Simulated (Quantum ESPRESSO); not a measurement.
# E(M) of CeAg, part 2 of 2

How stiff is the total moment of CeAg, and does E(M) have further minima?

Quantum ESPRESSO 7.5; PBE; plane waves with SSSP 1.3 efficiency PBE potentials, no spin-orbit coupling.

So far, absolute magnetization (μB): step 2 (No moment imposed) 1.18.

### 4. Moment fixed at 0.295 μB (continued)

Spin moment in the atom's sphere by atom:

```tsv
atom	spin moment in the atom's sphere (μB)
Ce1	0.317
Ag2	-0.010
```

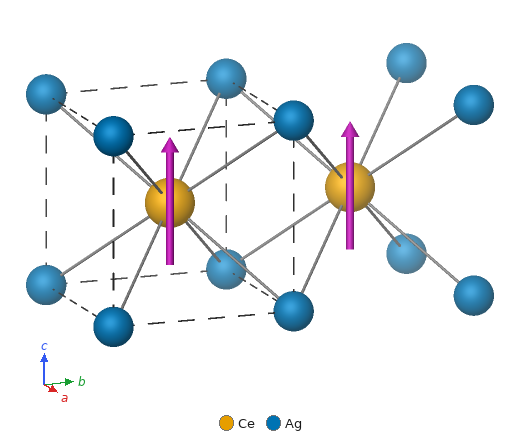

Spin moment in the atom's sphere as arrows, the longest 0.317 μB. Up and down stand for the sign. Arrows give size and sign along the axis of quantisation, drawn up and down the page. 1×2×1 cells are drawn. Some periodic images of atoms are drawn too.

Read from the output:

```
magnetization                                 : 0.295 μB
absolute magnetization                        : 0.34 μB
half the difference of the two Fermi energies : -35.1 meV
```

### 5. Moment fixed at 0.591 μB

pw.py reads:

```python
from ase import Atoms
from ase.calculators.espresso import Espresso, EspressoProfile

atoms = Atoms(['Ce', 'Ag'],
    cell=[[3.739, 0.0, 0.0],
         [0.0, 3.739, 0.0],
         [0.0, 0.0, 3.811]],
    scaled_positions=[[0.5, 0.5, 0.5],
         [0.0, 0.0, 0.0]],
    pbc=True,
    magmoms=[0.591, 0.0])
input_data = {
    'control': {'calculation': 'scf', 'prefix': 'pwscf', 'outdir': './tmp', 'disk_io': 'nowf'},
    'system': {'ecutwfc': 60.0, 'ecutrho': 400.0, 'nbnd': 24, 'occupations': 'smearing', 'smearing': 'fd', 'degauss': 0.00999582, 'nspin': 2, 'tot_magnetization': 0.591},
    'electrons': {'conv_thr': 4e-09, 'electron_maxstep': 150, 'mixing_beta': 0.3},
}
atoms.calc = Espresso(
    profile=EspressoProfile(command='mpirun -n 2 pw.x -nk 2', pseudo_dir='pseudo'),
    pseudopotentials={'Ce': 'Ce.paw.z_12.atompaw.wentzcovitch.v1.2.upf', 'Ag': 'Ag_ONCV_PBE-1.0.oncvpsp.upf'},
    input_data=input_data,
    kpts=(8, 8, 8),
    koffset=(0, 0, 0))
atoms.get_potential_energy()
energy = atoms.calc.results['free_energy']
print(f'free energy: {energy:.6f} eV')
print('site moments (muB):', atoms.get_magnetic_moments().round(3))
```

Command:

```bash
> OMP_NUM_THREADS=1 python3 pw.py > pw.log
```

What it wrote:

```text
     [... lines left out ...]
free energy: -10468.128538 eV
site moments (muB): [ 0.592 -0.011]
--- espresso.pwo ---
Program PWSCF v.7.5 starts
     [... lines left out ...]
     number of atoms/cell      =            2
     [... lines left out ...]
     number of electrons       =        31.00 (up:  15.80, down:  15.20)
     number of Kohn-Sham states=           24
     kinetic-energy cutoff     =      60.0000  Ry
     charge density cutoff     =     400.0000  Ry
     scf convergence threshold =      4.0E-09
     [... lines left out ...]
     16 Sym. Ops., with inversion, found
     [... lines left out ...]
     number of k points=    75  Fermi-Dirac smearing, width (Ry)=  0.0100
     [... lines left out ...]
     iteration # 17     ecut=    60.00 Ry     beta= 0.30
     [... lines left out ...]
     Magnetic moment per site  (integrated on atomic sphere of radius R)
     atom   1 (R=0.360)  charge=  9.6150  magn=  0.5921
     atom   2 (R=0.360)  charge= 18.4339  magn= -0.0108
     [... lines left out ...]
     the spin up/dw Fermi energies are    13.6085   13.7095 ev
!    total energy              =    -769.39332376 Ry
     estimated scf accuracy    <          2.1E-09 Ry
     smearing contrib. (-TS)   =      -0.03340339 Ry
     [... lines left out ...]
     total magnetization       =     0.59 Bohr mag/cell
     absolute magnetization    =     0.62 Bohr mag/cell
     convergence has been achieved in  17 iterations
```

Elapsed: 2.5 min, on 2 MPI ranks of Arm Neoverse V2, shared host; peak memory 0.8 GiB; 4.9 min of CPU time.

Read from the output:

* magnetization: 0.591 μB
* absolute magnetization: 0.622 μB
* half the difference of the two Fermi energies: -50.5 meV
* largest moment: 0.5921 μB

### 6. E(M)

The runs not shown differ in the target, the start and the number of states alone. The point at 1.17 μB is the free run, entered with slope zero.

The energy over the lowest by total spin moment:

```tsv
total spin moment (μB a cell)	energy over the lowest (meV a cell)
0.000	38.9
0.295	33.4
0.591	20.1
0.886	6.21
1.172	0
1.181	0.00280
1.477	9.34
1.772	38.0
```

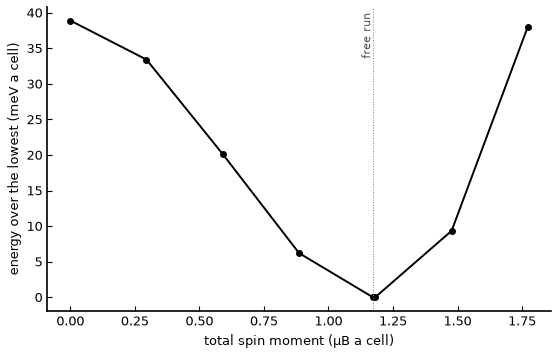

Energy over the lowest against total spin moment.

dE/dM against total spin moment:

```tsv
total spin moment (μB a cell)	dE/dM (meV/μB)
0.000	0.0258
0.295	-35.1
0.591	-50.5
0.886	-38.9
1.172	0
1.181	1.66
1.477	63.5
1.772	131
```

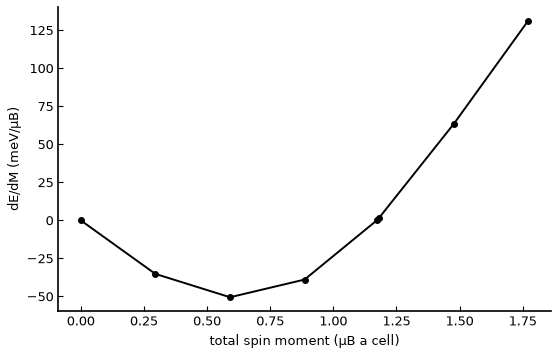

dE/dM against total spin moment.

Largest site moment against total spin moment:

```tsv
total spin moment (μB a cell)	largest site moment (μB)
0.000	4.8e-5
0.295	0.317
0.591	0.592
0.886	0.814
1.172	0.989
1.181	0.994
1.477	1.14
1.772	1.27
```

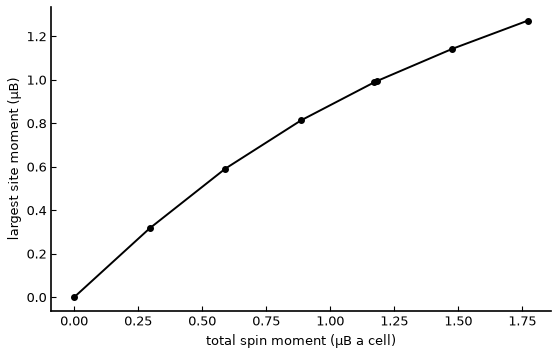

Largest site moment against total spin moment.

### 7. Results

| Property | Result |
| --- | --- |
| moment of the free run | 1.17 μB a cell |
| energy at zero total moment | 38.9 meV a cell over the lowest |
| ΔE/ΔM² from the lowest point to 1.48 and to 0.89 μB | 100 and 76 meV/μB² |

In words: At zero total moment the site moments vanish, so the 39 meV a cell is the energy of forming them. The points show one minimum alone. The cell holds one seeded atom, so opposed orders, which may lie lower, cannot form in it. Open 4f shells have many stationary orbital fillings, so the state need not be the lowest, and spin-only moments miss the orbital part. Without a U the 4f states are treated as itinerant, which they seldom are. Energies are free energies at an electronic temperature of 1580 K, which lowers moments and differences where the moments are itinerant.

[Logs and program files are shortened in this print: banners, set-up blocks, solver, clock and traceback lines can be left out without a mark of their own.]

[Logs are printed without paths, hosts, clocks, repeated set-up lines and the standing remarks that a program may print on its own settings, such as how far it seeks lower states.]

[Hosts, paths, dates, database ids (printed as entryN), source tags and the programs' standing remarks are cut or masked in the printed files.]

[Where a cell is said to come from a database of computed structures, the database is the Materials Project.]
